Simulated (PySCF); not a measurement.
**One shape, several levels: BH4O− (SMILES [BH3-]O)**

Aim: a comparison of 3 runs (SVWN5/STO-6G, UPBE0/STO-6G, CCSDT/STO-6G) of BH4O−. The job is set up through a Python script.

The calculation is run with PySCF 2.14.0.

2 further runs of the same task are left out: 2 set aside as unsound or not needed.

## 1. The molecule

The species is BH4O− (6 atoms), meant as a singlet with charge -1. As SMILES, `[BH3-]O`. The B1–H5 distance was set to 1.496 Å, away from the relaxed value.

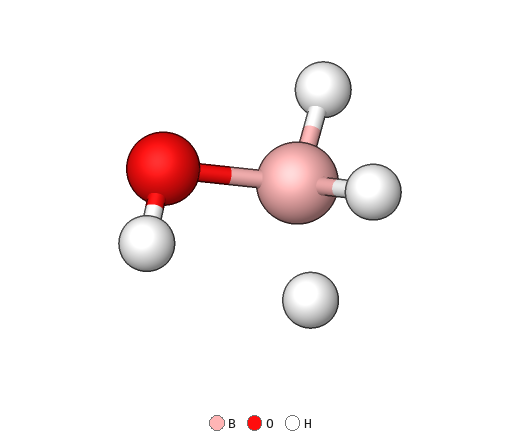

Viewed from a chosen angle; boron pink, oxygen red, hydrogen white.

## 2. A single-point energy at SVWN5/STO-6G (run 1)

run.py

```python
from pyscf import gto, dft

molecule = gto.Mole()
molecule.atom = '''
B        0.068179       0.006064      -0.413498
O        0.129299       1.195934       0.506902
H        1.205589      -0.470766      -0.596818
H       -0.399451       0.374914      -1.476348
H       -0.789000      -1.072510       0.169030
H        0.499619       0.865074       1.325352
'''
molecule.max_memory = 1860
molecule.charge = -1
molecule.basis = 'sto-6g'
molecule.verbose = 4
molecule.build()

ks = dft.RKS(molecule)
ks.xc = 'svwn'
ks.conv_tol = 1e-10
ks.grids.level = 5
ks.kernel()
if not ks.converged:
    ks = ks.newton().run(ks.mo_coeff, ks.mo_occ)

etot = ks.e_tot
print('E(%s) = %.9f' % ('SVWN5', etot))
```

Command:

```console
$ OMP_NUM_THREADS=1 python run.py
```

The log of the run:

```text
PySCF version 2.14.0

[INPUT] num. atoms = 6
[INPUT] num. electrons = 18
[INPUT] charge = -1
[INPUT] spin (= nelec alpha-beta = 2S) = 0
[INPUT] symmetry False subgroup None
[INPUT] Mole.unit = angstrom
[INPUT] Symbol           X                Y                Z      unit          X                Y                Z       unit  Magmom
[INPUT]  1 B      0.068179000000   0.006064000000  -0.413498000000 AA    0.128839637447   0.011459299219  -0.781397973055 Bohr   0.0
[INPUT]  2 O      0.129299000000   1.195934000000   0.506902000000 AA    0.244339698180   2.259987723056   0.957905951994 Bohr   0.0
[INPUT]  3 H      1.205589000000  -0.470766000000  -0.596818000000 AA    2.278233028788  -0.889618808757  -1.127822566211 Bohr   0.0
[INPUT]  4 H     -0.399451000000   0.374914000000  -1.476348000000 AA   -0.754852990184   0.708484780265  -2.789893384549 Bohr   0.0
[INPUT]  5 H     -0.789000000000  -1.072510000000   0.169030000000 AA   -1.490993912282  -2.026750165857   0.319420406835 Bohr   0.0
[INPUT]  6 H      0.499619000000   0.865074000000   1.325352000000 AA    0.944143076629   1.634752937482   2.504552298645 Bohr   0.0

nuclear repulsion = 32.7052516766371
number of shells = 10
number of NR pGTOs = 84
number of NR cGTOs = 14
basis = sto-6g
ecp = {}

******** <class 'pyscf.dft.rks.RKS'> ********
method = RKS
initial guess = minao
damping factor = 0
level_shift factor = 0
DIIS = <class 'pyscf.scf.diis.CDIIS'>
diis_start_cycle = 1
diis_space = 8
diis_damp = 0
SCF conv_tol = 1e-10
SCF conv_tol_grad = None
SCF max_cycles = 50
direct_scf = True
direct_scf_tol = 1e-13
XC library pyscf.dft.libxc version 7.0.0
    S. Lehtola, C. Steigemann, M. J.T. Oliveira, and M. A.L. Marques.,  SoftwareX 7, 1–5 (2018)
XC functionals = svwn
    P. A. M. Dirac.,  Math. Proc. Cambridge Philos. Soc. 26, 376 (1930)
    F. Bloch.,  Z. Phys. 57, 545 (1929)
    S. H. Vosko, L. Wilk, and M. Nusair.,  Can. J. Phys. 58, 1200 (1980)
radial grids:
    Treutler-Ahlrichs [JCP 102, 346 (1995); DOI:10.1063/1.469408] (M4) radial grids

becke partition: Becke, JCP 88, 2547 (1988); DOI:10.1063/1.454033
pruning grids: <function nwchem_prune>
grids dens level: 5
symmetrized grids: False
atomic radii adjust function: <function treutler_atomic_radii_adjust>
small_rho_cutoff = 0
Set gradient conv threshold to 1e-05
Initial guess from minao.
tot grids = 180296
init E= -101.024775248194
  HOMO = -0.24775205080921  LUMO = 0.185427603384394  gap/eV = 11.78742
cycle= 1 E= -100.963519940257  delta_E= 0.0613  |g|= 0.535  |ddm|=  2.6
  HOMO = 0.412102659951705  LUMO = 0.626158337960132  gap/eV = 5.82475
cycle= 2 E= -100.867452361153  delta_E= 0.0961  |g|= 0.79  |ddm|= 1.87
  HOMO = 0.240988735363899  LUMO = 0.592774347153182  gap/eV = 9.57257
cycle= 3 E= -101.064157046146  delta_E= -0.197  |g|= 0.0654  |ddm|= 1.16
  HOMO = 0.243149065269541  LUMO = 0.593203153000299  gap/eV = 9.52546
cycle= 4 E= -101.065539269425  delta_E= -0.00138  |g|= 0.0275  |ddm|= 0.134
  HOMO = 0.243712494932825  LUMO = 0.594979296775587  gap/eV = 9.55846
cycle= 5 E= -101.065799568693  delta_E= -0.00026  |g|= 0.00462  |ddm|= 0.0433
  HOMO = 0.243336882305108  LUMO = 0.594285015723152  gap/eV = 9.54979
cycle= 6 E= -101.065811474637  delta_E= -1.19e-05  |g|= 0.00042  |ddm|= 0.0104
  HOMO = 0.243249637620854  LUMO = 0.594201820904908  gap/eV = 9.54990
cycle= 7 E= -101.065811554887  delta_E= -8.03e-08  |g|= 5.7e-05  |ddm|= 0.000859
  HOMO = 0.2432455654674  LUMO = 0.59420575484091  gap/eV = 9.55011
cycle= 8 E= -101.065811556335  delta_E= -1.45e-09  |g|= 6.47e-06  |ddm|= 0.000118
  HOMO = 0.243243562320703  LUMO = 0.594204245988868  gap/eV = 9.55013
cycle= 9 E= -101.065811556351  delta_E= -1.59e-11  |g|= 2.01e-07  |ddm|= 1.14e-05
  HOMO = 0.243243489270016  LUMO = 0.594204198489698  gap/eV = 9.55013
Extra cycle  E= -101.065811556351  delta_E= 5.68e-14  |g|= 1.78e-07  |ddm|= 6.36e-07
converged SCF energy = -101.065811556351
E(SVWN5) = -101.065811556
```

Run time: 3.6 s. Hardware: 1 thread of Intel Xeon Platinum 8259CL at 2.50GHz (Skylake/Cascade Lake), shared host; peak memory 0.14 GiB.

## 3. A single-point energy at UPBE0/STO-6G (run 2)

job.py

```python
from pyscf import gto, dft

mol = gto.M(
    atom=[
    ('B', (0.068179, 0.006064, -0.413498)),
    ('O', (0.129299, 1.195934, 0.506902)),
    ('H', (1.205589, -0.470766, -0.596818)),
    ('H', (-0.399451, 0.374914, -1.476348)),
    ('H', (-0.789000, -1.072510, 0.169030)),
    ('H', (0.499619, 0.865074, 1.325352)),
],
    verbose=3,
    basis='sto-6g',
    max_memory=1860,
    charge=-1,
)

mf = dft.UKS(mol)
mf.xc = 'pbe0'
mf.grids.level = 5
mf.conv_tol = 1e-10
mf.kernel()
if not mf.converged:
    mf = mf.newton().run(mf.mo_coeff, mf.mo_occ)
for _ in range(3):
    mo, _, stable, _ = mf.stability(return_status=True)
    if stable:
        break
    mf.kernel(mf.make_rdm1(mo, mf.mo_occ))

e_final = mf.e_tot
print(f'total energy: {e_final:.8f} hartree')
```

Command:

```console
$ OMP_NUM_THREADS=1 python job.py
```

The log of the run:

```text
converged SCF energy = -101.854031940643  <S^2> = 7.8870244e-13  2S+1 = 1
<class 'pyscf.dft.uks.UKS'> wavefunction is stable in the internal stability analysis
total energy: -101.85403194 hartree
```

Wall time 21 s (1 thread of Intel Xeon Platinum 8259CL at 2.50GHz (Skylake/Cascade Lake), shared host); peak memory 0.37 GiB.

## 4. A single-point energy at CCSDT/STO-6G (run 3)

mol.xyz

```xyz
6

B      0.068179     0.006064    -0.413498
O      0.129299     1.195934     0.506902
H      1.205589    -0.470766    -0.596818
H     -0.399451     0.374914    -1.476348
H     -0.789000    -1.072510     0.169030
H      0.499619     0.865074     1.325352
```

calc.py

```python
from pyscf import gto, cc

mol = gto.Mole()
mol.atom = 'mol.xyz'
mol.charge = -1
mol.basis = 'sto-6g'
mol.verbose = 3
mol.max_memory = 1860
mol.build()

mf = mol.RHF()
mf.conv_tol = 1e-10
mf.kernel()
if not mf.converged:
    mf = mf.newton().run(mf.mo_coeff, mf.mo_occ)

mycc = cc.CCSDT(mf, frozen=2)
mycc.kernel()
e_final = mycc.e_tot
print('Final energy', e_final)
```

Command:

```console
$ OMP_NUM_THREADS=1 python calc.py
```

The log of the run:

```text
converged SCF energy = -101.356968671428
_make_eris_incore_RCCSDT

WARN: A large `blksize` is being used, which may cause large memory consumption
      for storing contraction intermediates. If memory is sufficient, consider using
      `pyscf.cc.rccsdt_highm.RCCSDT` instead.

RCCSDT converged
E(RCCSDT) = -101.4702079769183   E_corr = -0.1132393054904788
E_corr(same-spin) = -0.00645850490385914
E_corr(oppo-spin) = -0.10678080058662
Final energy -101.47020797691833
```

It took 1.5 s on 1 thread of Intel Xeon Platinum 8259CL at 2.50GHz (Skylake/Cascade Lake), shared host; peak memory 0.12 GiB.

## 5. Overview of the runs

```csv
run,level,follow instability,integration grid,energy (Eh),HOMO energy (eV),LUMO energy (eV),HOMO–LUMO gap (eV),wall time
1,SVWN5/STO-6G,–,5,-101.065812,6.62,16.17,9.55,3.6 s
2,UPBE0/STO-6G,yes,5,-101.854032,4.40,17.67,13.28,21 s
3,CCSDT/STO-6G,–,–,-101.470208,-0.36,23.03,23.39,1.5 s
```

## 6. Outcome

```
                                                    quantity          value
                                         run 3: total energy  -101.47021 Eh
                  run 3: HOMO energy (Hartree–Fock orbitals)       -0.36 eV
                  run 3: LUMO energy (Hartree–Fock orbitals)       23.03 eV
run 3: HOMO–LUMO gap (to an unbound level, set by the basis)       23.39 eV
          run 3: correlation energy (2 core orbitals frozen)     -113.2 mEh
                                        run 3: T1 diagnostic          0.007
```

What this shows: Totals of different functionals can't be ranked against each other. In runs 1, 2 the HOMO lies above zero, so the outermost electron may be held by the basis alone. In runs 1, 2, 3 the basis is minimal, so the values are rough. All runs together took 26 s, the longest 21 s.
